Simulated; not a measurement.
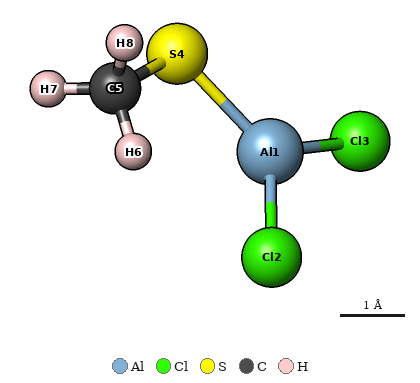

*The structure (ball-and-stick view, seen at a tilt; atoms are numbered from 1 in the order of the input). Sticks mark near contacts.*

Bond lengths as drawn: Al–Cl 2.09 to 2.10 Å, Al–S 2.16 Å, C–H 1.10 Å and C–S 1.84 Å.

**Run report: CH$_{3}$AlCl$_{2}$S, single-point calculation**

The run: single-point calculation of CH$_{3}$AlCl$_{2}$S (AlCl2(SMe)). Method and program: RKS PBE0-D4/def2-TZVP.

The geometry comes from this level: r2SCAN-D4/def2-SVP.

### Input
```yaml
crystal:
  periodic: [false, false, false]
  atoms:
    - {symbol: Al, position_ang: [0.285681, 1.491721, -0.729081]}
    - {symbol: Cl, position_ang: [2.266362, 1.160017, -0.117153]}
    - {symbol: Cl, position_ang: [-0.200884, 3.250976, -1.747653]}
    - {symbol: S, position_ang: [-1.264491, 0.045270, -0.337132]}
    - {symbol: C, position_ang: [-0.390919, -1.281831, 0.593363]}
    - {symbol: H, position_ang: [0.692743, -1.111439, 0.639937]}
    - {symbol: H, position_ang: [-0.588841, -2.235299, 0.085599]}
    - {symbol: H, position_ang: [-0.799670, -1.319415, 1.612120]}
basis:
  gaussian: {orbitals: def2-TZVP, initial_orbitals: start.molden}
hamiltonian: {xc: pbe0, dispersion: d4}
scf: {omitted_lower_state_checks: [starts]}
output: {orbitals: {seedname: orbitals}}
```

Run as:
```bash
dft run in.yaml --threads 2 --pin off --events-out ev --progress --plain --max-ram 32768MiB --backend cpu
```

### The program's output
```
Functional definition: PBE0
  name "PBE0"
  cite "Adamo & Barone, J. Chem. Phys. 110, 6158 (1999) doi:10.1063/1.478522"
  cite "Perdew, Burke & Ernzerhof, Phys. Rev. Lett. 77, 3865 (1996) doi:10.1103/PhysRevLett.77.3865"
  parent pbe
  parameter a = 0.25
  parameter kappa = 0.804
  parameter beta = 0.06672455060314922
  exchange = (1 - a)*pbe_x(kappa = kappa, mu = beta*pi^2/3) + a*exact_x
  correlation = pbe_c(beta = beta)
these checks for a lower state are left out or cut short: starts
1398 factors; their error is unknown
mean field evaluation 1: about -43550.8084 eV, gradient 1.7e2 eV
mean field evaluation 2: about -43553.8600 eV, gradient 4.3e0 eV
mean field evaluation 4: about -43554.0243 eV, gradient 2.6e-1 eV
mean field evaluation 8: about -43554.0244 eV, gradient 8.0e-6 eV
mean field -43554.02443448 eV, -1600.5808759891 hartree, gradient 8.0e-6 eV, S^2 0.000000; 0 other end points of the search recorded, 0 dependent functions left out
reference -43554.02446597 eV, -1600.5808771464 hartree; 36, 36 occupied and 161, 161 virtual orbitals, 1398 factors
Total energy: -43554.23495307 eV, -1600.5886124046 hartree
Checks for a lower state left out: starts
```

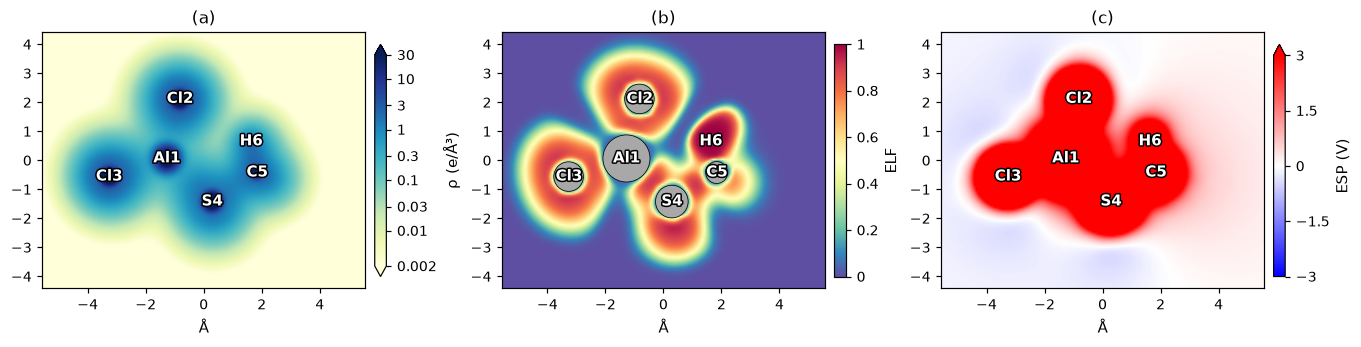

*(a) electron density; (b) electron localisation function; (c) molecular electrostatic potential on the plane of atoms Cl3, Al1 and S4. Grey discs, where drawn, cover atomic cores.*

The section cuts through Al, Cl, S, C and H sites. Al–S (2.16 Å): ρ is about 0.72 e/Å³ halfway; the ELF peaks at about 0.90 in the valence shell of S, 1.0 Å from its nucleus, and is about 0.90 at the midpoint.

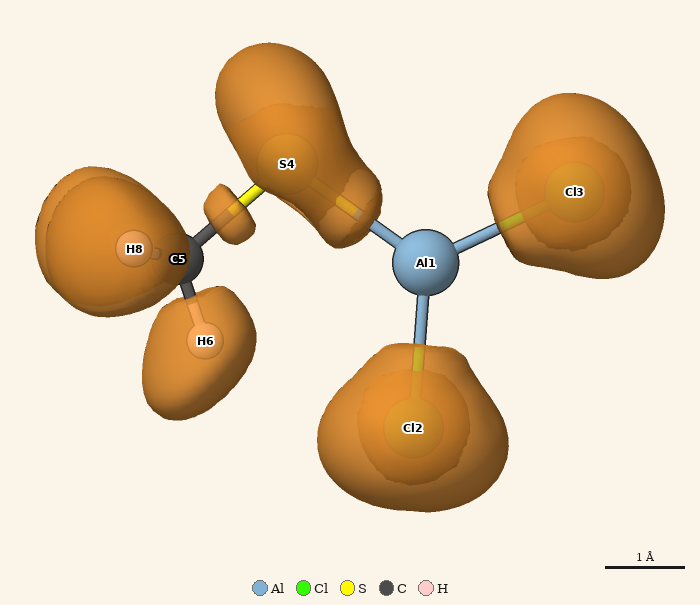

*Isosurface of the electron localisation function at 0.8 (orange), seen at a tilt. Only the valence region is drawn (cores and ρ < 0.01 e/Å³ removed).*

Values along some short contacts: C–S (1.84 Å): the ELF peaks at about 0.90 between the atoms (localised, shared-pair bonding). Al–Cl (2.09 Å): the ELF peaks at about 0.85 in the valence shell of Cl, 0.9 Å from its nucleus, and is about 0.80 at the midpoint.

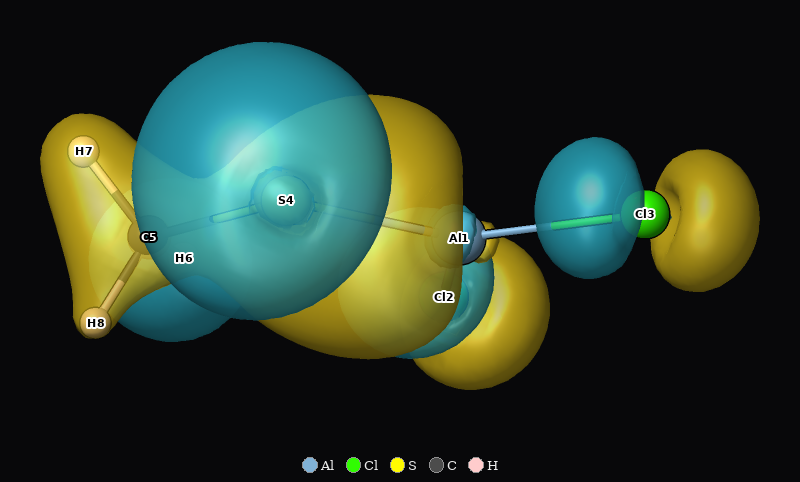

*One frontier orbital at ±0.08 Å⁻³ᐟ² (yellow and cyan are the two phases), seen from the side.*

The HOMO−1, at −8.75 eV.

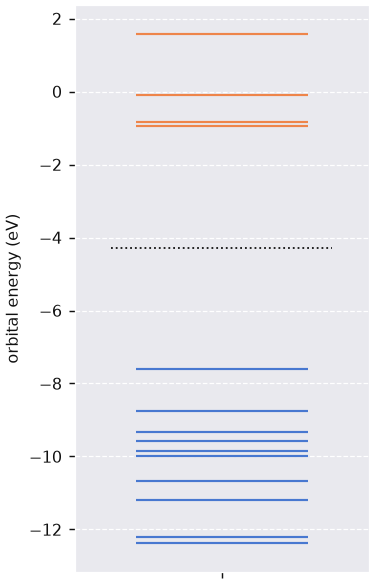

*Orbital energies near the frontier; the dotted line parts filled from empty levels, and levels within 0.02 eV of each other stand side by side.*

Highest filled −7.60 eV, lowest empty −0.95 eV, 6.65 eV apart.

### Summary

- outcome: converged
- total energy: −43554.2350 eV
- mean-field energy: −43554.0245 eV
- dispersion energy: −0.2105 eV
- SCF solution under orbital rotations: stable
- HOMO: −7.60 eV
- LUMO: −0.95 eV
- hardware: 2 CPU threads, shared host
- wall time: 4.5 s (CPU time 8.6 s)
- peak memory: 0.6 GiB
